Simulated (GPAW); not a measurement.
NbInO4 (P2/c), treated twice.

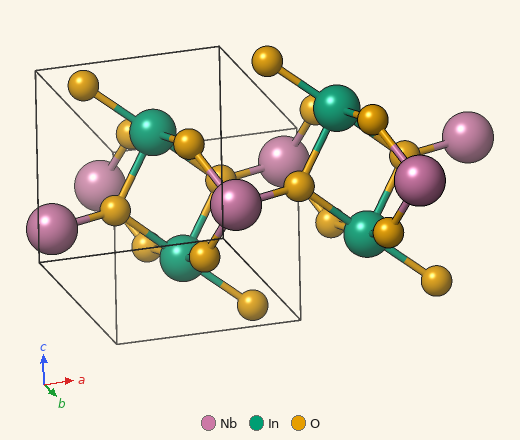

The structure (niobium pink, indium teal, oxygen orange). 2×1×1 cells are drawn. Some periodic images of atoms are drawn too.

The structure is monoclinic, space group P2/c (No. 13). The conventional cell has a = 4.835 Å, b = 5.771 Å, c = 5.144 Å, α = 90.00°, β = 91.13°, γ = 90.00°. Nearest to Nb lie 6 O at 1.88 to 2.15 Å. Nearest to In lie 6 O at 2.10 to 2.23 Å. O has 1 Nb at 1.88 Å and 2 In at 2.15 to 2.23 Å nearest. O has 2 Nb at 1.98 to 2.15 Å and 1 In at 2.10 Å nearest. Farther neighbours and most contacts between anions are not listed.

```
Nb In O
1.0
     4.83550    0.00000    0.00000
     0.00000    5.77090    0.00000
    -0.10144    0.00000    5.14300
Nb In O
2 2 8
Direct
  0.00000 0.17790 0.25000
  0.00000 0.82210 0.75000
  0.50000 0.68250 0.25000
  0.50000 0.31750 0.75000
  0.26000 0.61800 0.90100
  0.74000 0.61800 0.59900
  0.74000 0.38200 0.09900
  0.26000 0.38200 0.40100
  0.21700 0.89800 0.43800
  0.78300 0.89800 0.06200
  0.78300 0.10200 0.56200
  0.21700 0.10200 0.93800
```

The cell and positions come from the Crystallography Open Database and are kept as given unless a step says otherwise.

The first (GPAW, G0W0 on LDA, PAW, 4×2×4 mesh, 151 bands, screening to 60 eV, Godby-Needs plasmon pole) moved the gap on the mesh from 3.24 eV to 5.21 eV.

What gap does the second give (GPAW, one-shot HSE06 on LDA, PAW, 4×2×4 mesh, static)?

5.38 eV, that is +0.17 eV from the first. A hybrid holds a fixed share of exchange, and no screening is computed.

The 4×2×4 mesh is coarse for this cell, which bears on the long-range parts of exchange and screening.

Measured cost of this study's runs, whether or not they are used above (GPAW, NbInO4, 12 atoms, cutoff 600 eV), all on 4 MPI ranks of AMD EPYC 9R45 (Zen 5), shared host:

| run | level | k-mesh | bands | screening cutoff | frequencies | wall time |
| --- | --- | --- | --- | --- | --- | --- |
| SCF | LDA | 6×4×6 | – | – | – | 73 s |
| states at fixed density | LDA | 4×2×4 | 335 | – | – | 3.3 min |
| G0W0 | LDA | 4×2×4 | 151 | 60 eV | plasmon pole | 2.7 min |
| hybrid levels | HSE06 on LDA | 4×2×4 | – | – | – | 10 s |

Each time is that of one step. Some steps read the files of earlier runs, which need not all be listed here.

[Paths, hosts, dates, memory and timing lines, banners, echoed tables and standing remarks are left out of the program output.]

[Logs are printed without paths, hosts, clocks, repeated set-up lines and the standing remarks that a program may print on its own settings, such as how far it seeks lower states.]

[Runs of the session that timed out or met a known fault of the program may be left out.]

[Hosts, paths, dates, database ids (printed as entryN), source tags and the programs' standing remarks are cut or masked in the printed files.]
